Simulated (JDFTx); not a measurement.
Run report: Cs, geometry relaxation (part 1 of 2)

The run: geometry relaxation of Cs (Fm-3m, 1 atom in the cell). Method and program: Kohn-Sham DFT of a periodic cell, SCAN, SG15-PBE-1.2, no spin polarisation (JDFTx 1.7.0 (patched build)).

The structure derives from a Materials Project entry.

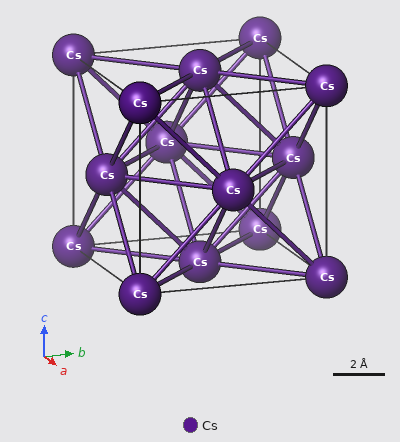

Figure 1. The structure as given in the input (ball-and-stick view of the cell 4 times as large as that of the calculation, set on its symmetry axes, seen slightly off an axis). An atom can appear more than once, as a periodic image. Near neighbours in the periodic cell (some may lie outside the picture): Cs has 12 Cs at 5.58 Å.

## Input
```
include Cs.lattice
coords-type Lattice
include Cs.ionpos

ion-species pseudo/Cs.upf
elec-cutoff 40
elec-ex-corr mgga-x-scan mgga-c-scan
kpoint-folding 3 3 3
elec-smearing Fermi 0.0018374661
elec-n-bands 10
electronic-SCF nIterations 100 energyDiffThreshold 1e-09
electronic-minimize nIterations 30 energyDiffThreshold 1e-7
forces-output-coords Cartesian
lattice-minimize nIterations 40 energyDiffThreshold 1e-6

dump-name run.$VAR
dump End Ecomponents EigStats BandEigs Kpoints Forces Stress
```

## File Cs.lattice
```
lattice \
    0.0000000000     7.4612731967     7.4612731967 \
    7.4612731967     0.0000000000     7.4612731967 \
    7.4612731967     7.4612731967     0.0000000000
```

## File Cs.ionpos
```
ion Cs     0.0000000000     0.0000000000     0.0000000000 1
```

Run as:
```bash
jdftx -c 1 -i Cs.in -o Cs.out
```

## What the program printed
```
*************** JDFTx 1.7.0 (patched build) ***************

Input parsed successfully to the following command list (including defaults):
[... the input with its defaults ...]

---------- Setting up symmetries ----------

Found 48 point-group symmetries of the bravais lattice
Found 48 space-group symmetries with basis
Applied RMS atom displacement 0 bohrs to make symmetries exact.

---------- Initializing the Grid ----------
R =
[            0      7.46127      7.46127  ]
[      7.46127            0      7.46127  ]
[      7.46127      7.46127            0  ]
unit cell volume = 830.747
G =
[  -0.421053   0.421053   0.421053  ]
[   0.421053  -0.421053   0.421053  ]
[   0.421053   0.421053  -0.421053  ]
Minimum fftbox size, Smin = [  64  64  64  ]
Chosen fftbox size, S = [  64  64  64  ]

---------- Exchange Correlation functional ----------
Initialized LibXC exchange functional 'SCAN exchange of Sun, Ruzsinszky, and Perdew'
Initialized LibXC correlation functional 'SCAN correlation of Sun, Ruzsinszky, and Perdew'

---------- Setting up pseudopotentials ----------
Width of ionic core gaussian charges (only for fluid interactions / plotting) set to 0

Reading pseudopotential file 'pseudo/Cs.upf':
  'Cs' pseudopotential, 'PBE' functional
  Generated using ONCVPSP code by D. R. Hamann
  9 valence electrons, 0 orbitals, 6 projectors, 602 radial grid points, with lMax = 2
  Core radius for overlap checks: 2.06 bohrs.

Initialized 1 species with 1 total atoms.

Folded 1 k-points by 3x3x3 to 27 k-points.

---------- Setting up k-points, bands, fillings ----------
Reduced to 4 k-points under symmetry.
Computing the number of bands and number of electrons
Calculating initial fillings.
nElectrons:   9.000000   nBands: 10   nStates: 4

----- Setting up reduced wavefunction bases (one per k-point) -----
average nbasis = 10039.815 , ideal nbasis = 10038.130

---------- Setting up ewald sum ----------
Optimum gaussian width for ewald sums = 3.803778 bohr.
Real space sum over 2197 unit cells with max indices [  6  6  6  ]
Reciprocal space sum over 2197 terms with max indices [  6  6  6  ]

---------- Allocating electronic variables ----------
Initializing wave functions:  (No orbitals for LCAO)  bandwidth-limited random numbers

--------- Lattice Minimization ---------

Setting the auxilliary hamiltonian equal to the subspace hamiltonian.

-------- Electronic minimization -----------
Will mix electronic and kinetic density at each iteration.
	FillingsUpdate:  mu: +0.312772143  nElectrons: 9.000000
	FillingsUpdate:  mu: -0.413261619  nElectrons: 9.000000
SCF: Cycle:  0   F: -19.220336363607544   dF: -9.353e+00   |Residual|: 1.052e+00   |deigs|: 1.033e+00
	FillingsUpdate:  mu: -0.303542223  nElectrons: 9.000000
SCF: Cycle:  1   F: -19.245151915746412   dF: -2.482e-02   |Residual|: 1.001e+00   |deigs|: 1.281e-01
	FillingsUpdate:  mu: -11171.031987818  nElectrons: 9.000000
SCF: Cycle:  2   F: +135.342842362454945   dF: +1.546e+02   |Residual|: 3.293e+01   |deigs|: 1.028e+04
	FillingsUpdate:  mu: +2.478132067  nElectrons: 9.000000
SCF: Cycle:  3   F: +8.986358322102976   dF: -1.264e+02   |Residual|: 2.559e+00   |deigs|: 1.028e+04
	FillingsUpdate:  mu: +0.237548595  nElectrons: 9.000000
SCF: Cycle:  4   F: -16.076279099136947   dF: -2.506e+01   |Residual|: 4.139e-01   |deigs|: 2.632e+00
	FillingsUpdate:  mu: +0.051319205  nElectrons: 9.000000
SCF: Cycle:  5   F: -19.953706558425345   dF: -3.877e+00   |Residual|: 3.417e-01   |deigs|: 5.040e-01
	FillingsUpdate:  mu: +0.077256674  nElectrons: 9.000000
SCF: Cycle:  6   F: -20.171683913451773   dF: -2.180e-01   |Residual|: 2.198e-01   |deigs|: 1.734e-01
	FillingsUpdate:  mu: +0.074218775  nElectrons: 9.000000
SCF: Cycle:  7   F: -20.194889718026836   dF: -2.321e-02   |Residual|: 1.611e-01   |deigs|: 3.350e-02
	FillingsUpdate:  mu: -32.553233466  nElectrons: 9.000000
SCF: Cycle:  8   F: +90.109451546395675   dF: +1.103e+02   |Residual|: 2.166e+01   |deigs|: 2.806e+01
	FillingsUpdate:  mu: +0.059231037  nElectrons: 9.000000
SCF: Cycle:  9   F: -18.155991212062670   dF: -1.083e+02   |Residual|: 5.134e-01   |deigs|: 2.816e+01
	FillingsUpdate:  mu: +0.132816510  nElectrons: 9.000000
[... 50 further cycles ...]
SCF: Cycle: 60   F: -20.205666850787431   dF: -2.453e-06   |Residual|: 1.007e-04   |deigs|: 1.560e-04
	FillingsUpdate:  mu: +0.061248410  nElectrons: 9.000000
SCF: Cycle: 61   F: -20.205669581492074   dF: -2.731e-06   |Residual|: 1.143e-04   |deigs|: 1.685e-04
	FillingsUpdate:  mu: +0.061275074  nElectrons: 9.000000
SCF: Cycle: 62   F: -20.205670144362355   dF: -5.629e-07   |Residual|: 8.327e-05   |deigs|: 1.110e-04
	FillingsUpdate:  mu: +0.061307922  nElectrons: 9.000000
SCF: Cycle: 63   F: -20.205670311149479   dF: -1.668e-07   |Residual|: 5.028e-05   |deigs|: 1.233e-04
	FillingsUpdate:  mu: +0.061316474  nElectrons: 9.000000
SCF: Cycle: 64   F: -20.205670299268487   dF: +1.188e-08   |Residual|: 2.628e-05   |deigs|: 1.362e-04
	FillingsUpdate:  mu: +0.061311755  nElectrons: 9.000000
SCF: Cycle: 65   F: -20.205670325674312   dF: -2.641e-08   |Residual|: 1.174e-05   |deigs|: 3.103e-04
	FillingsUpdate:  mu: +0.061313075  nElectrons: 9.000000
SCF: Cycle: 66   F: -20.205670330681237   dF: -5.007e-09   |Residual|: 5.294e-06   |deigs|: 1.702e-04
	FillingsUpdate:  mu: +0.061308731  nElectrons: 9.000000
SCF: Cycle: 67   F: -20.205670333402605   dF: -2.721e-09   |Residual|: 3.272e-06   |deigs|: 1.722e-04
	FillingsUpdate:  mu: +0.061308077  nElectrons: 9.000000
SCF: Cycle: 68   F: -20.205670333934204   dF: -5.316e-10   |Residual|: 1.212e-06   |deigs|: 1.662e-04
	FillingsUpdate:  mu: +0.061307624  nElectrons: 9.000000
SCF: Cycle: 69   F: -20.205670334017576   dF: -8.337e-11   |Residual|: 9.364e-07   |deigs|: 1.554e-04
SCF: Converged (|Delta E|<1.000000e-09 for 2 iters).

Setting wave functions to eigenvectors of Hamiltonian
# Lattice vectors:
R =
[            0      7.46127      7.46127  ]
[      7.46127            0      7.46127  ]
[      7.46127      7.46127            0  ]
unit cell volume = 830.747

# Strain tensor in Cartesian coordinates:
[            0            0            0  ]
[            0            0            0  ]
[            0            0            0  ]

# Stress tensor in Cartesian coordinates [Eh/a0^3]:
[  3.27278e-06            0            0  ]
[            0  3.27278e-06            0  ]
[            0            0  3.27278e-06  ]

# Ionic positions in lattice coordinates:
ion Cs   0.000000000000000   0.000000000000000   0.000000000000000 1

# Forces in Cartesian coordinates:
force Cs   0.000000000000000   0.000000000000000   0.000000000000000 1

# Energy components:
   Eewald =      -12.4433799102636122
       EH =        5.1885916379648336
     Eloc =      -18.3804936562445675
      Enl =        3.4566742633867027
      Exc =       -3.1492024769207712
       KE =        5.1226047085089732
-------------------------------------
     Etot =      -20.2052054335684410
       TS =        0.0004649004491350
-------------------------------------
        F =      -20.2056703340175758

LatticeMinimize: Iter:   0  F: -20.205670334017576  |grad|_K:  5.009e-04

-------- Electronic minimization -----------
Will mix electronic and kinetic density at each iteration.
	FillingsUpdate:  mu: +0.061307624  nElectrons: 9.000000
	FillingsUpdate:  mu: +0.061321555  nElectrons: 9.000000
SCF: Cycle:  0   F: -20.205670576607556   dF: -2.533e-08   |Residual|: 1.118e-04   |deigs|: 1.405e-04
	FillingsUpdate:  mu: +0.061335604  nElectrons: 9.000000
SCF: Cycle:  1   F: -20.205670549443447   dF: +2.716e-08   |Residual|: 6.651e-05   |deigs|: 2.279e-04
	FillingsUpdate:  mu: +0.061325165  nElectrons: 9.000000
[... 3 further cycles ...]
SCF: Cycle:  5   F: -20.205670584386624   dF: -5.390e-10   |Residual|: 2.725e-06   |deigs|: 4.343e-05
	FillingsUpdate:  mu: +0.061320625  nElectrons: 9.000000
SCF: Cycle:  6   F: -20.205670584602107   dF: -2.155e-10   |Residual|: 1.156e-06   |deigs|: 3.421e-05
SCF: Converged (|Delta E|<1.000000e-09 for 2 iters).

Setting wave functions to eigenvectors of Hamiltonian
LatticeMinimize: 	Wolfe criterion not satisfied: alpha: 1  (E-E0)/|gdotd0|: -0.99856  gdotd/gdotd0: 0.995945 (taking cubic step)

-------- Electronic minimization -----------
Will mix electronic and kinetic density at each iteration.
	FillingsUpdate:  mu: +0.061320625  nElectrons: 9.000000
	FillingsUpdate:  mu: +0.061347965  nElectrons: 9.000000
SCF: Cycle:  0   F: -20.205671052736893   dF: -1.008e-07   |Residual|: 2.235e-04   |deigs|: 2.703e-05
	FillingsUpdate:  mu: +0.061376424  nElectrons: 9.000000
SCF: Cycle:  1   F: -20.205670946264338   dF: +1.065e-07   |Residual|: 1.326e-04   |deigs|: 6.824e-05
	FillingsUpdate:  mu: +0.061356494  nElectrons: 9.000000
[... 4 further cycles ...]
SCF: Cycle:  6   F: -20.205671084389227   dF: -8.601e-10   |Residual|: 2.307e-06   |deigs|: 4.434e-06
	FillingsUpdate:  mu: +0.061347759  nElectrons: 9.000000
SCF: Cycle:  7   F: -20.205671084539347   dF: -1.501e-10   |Residual|: 2.194e-06   |deigs|: 3.564e-06
SCF: Converged (|Delta E|<1.000000e-09 for 2 iters).

Setting wave functions to eigenvectors of Hamiltonian
LatticeMinimize: 	Wolfe criterion not satisfied: alpha: 3  (E-E0)/|gdotd0|: -2.99077  gdotd/gdotd0: 0.99387 (taking cubic step)

-------- Electronic minimization -----------
Will mix electronic and kinetic density at each iteration.
	FillingsUpdate:  mu: +0.061347759  nElectrons: 9.000000
	FillingsUpdate:  mu: +0.061402841  nElectrons: 9.000000
SCF: Cycle:  0   F: -20.205671952022207   dF: -4.047e-07   |Residual|: 4.479e-04   |deigs|: 2.653e-06
	FillingsUpdate:  mu: +0.061459537  nElectrons: 9.000000
SCF: Cycle:  1   F: -20.205671515379677   dF: +4.366e-07   |Residual|: 2.656e-04   |deigs|: 1.082e-04
	FillingsUpdate:  mu: +0.061418224  nElectrons: 9.000000
[... 5 further cycles ...]
SCF: Cycle:  7   F: -20.205672079159047   dF: -6.499e-10   |Residual|: 4.973e-06   |deigs|: 1.977e-06
	FillingsUpdate:  mu: +0.061401005  nElectrons: 9.000000
SCF: Cycle:  8   F: -20.205672079255834   dF: -9.679e-11   |Residual|: 1.153e-06   |deigs|: 8.545e-07
SCF: Converged (|Delta E|<1.000000e-09 for 2 iters).

Setting wave functions to eigenvectors of Hamiltonian
LatticeMinimize: 	Wolfe criterion not satisfied: alpha: 7  (E-E0)/|gdotd0|: -6.95464  gdotd/gdotd0: 0.987032 (taking cubic step)

-------- Electronic minimization -----------
Will mix electronic and kinetic density at each iteration.
	FillingsUpdate:  mu: +0.061401005  nElectrons: 9.000000
	FillingsUpdate:  mu: +0.061513212  nElectrons: 9.000000
SCF: Cycle:  0   F: -20.205673534696402   dF: -1.610e-06   |Residual|: 8.963e-04   |deigs|: 2.774e-07
	FillingsUpdate:  mu: +0.061623285  nElectrons: 9.000000
SCF: Cycle:  1   F: -20.205671815725410   dF: +1.719e-06   |Residual|: 5.312e-04   |deigs|: 2.130e-04
	FillingsUpdate:  mu: +0.061540248  nElectrons: 9.000000
[... 6 further cycles ...]
SCF: Cycle:  8   F: -20.205674048034936   dF: -3.765e-10   |Residual|: 2.102e-06   |deigs|: 1.640e-06
	FillingsUpdate:  mu: +0.061508851  nElectrons: 9.000000
SCF: Cycle:  9   F: -20.205674048346371   dF: -3.114e-10   |Residual|: 3.918e-06   |deigs|: 1.576e-06
SCF: Converged (|Delta E|<1.000000e-09 for 2 iters).

Setting wave functions to eigenvectors of Hamiltonian
LatticeMinimize: 	Wolfe criterion not satisfied: alpha: 15  (E-E0)/|gdotd0|: -14.8013  gdotd/gdotd0: 0.976064 (taking cubic step)
```
